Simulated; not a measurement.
# Relaxation around a Br interstitial in K₂PtBr₄

A Br interstitial in K₂PtBr₄, a crystal with space group P4/mmm: neutral, in a supercell of 29 atoms whose total spin moment was set to 1 μB. The atoms were relaxed with PBEsol.

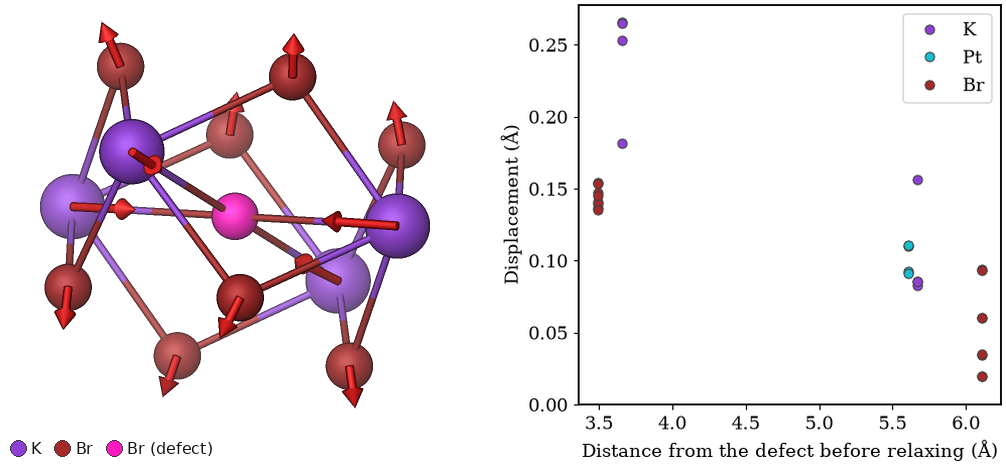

Left: the surroundings of the defect before relaxing, with arrows 6 times as long as the displacements. Right: how far each other atom moves.

The nearest neighbours of the Br atom are eight Br and four K. Some of them move toward it and others away: Br from 3.49 Å to 3.55–3.62 Å; K from 3.66 Å to 3.39–3.44 Å. The largest displacement of another atom is 0.27 Å; beyond 4.3 Å, half the shortest distance between a defect and its periodic image, no atom moves by more than 0.16 Å.

Run time: 7.6 min on 2 threads of Arm Neoverse V1, shared host (relaxation of atoms, PBEsol, spin-polarised, K8Pt4Br17, 29 atoms, k-mesh 1×1×1, cutoff 420 eV).
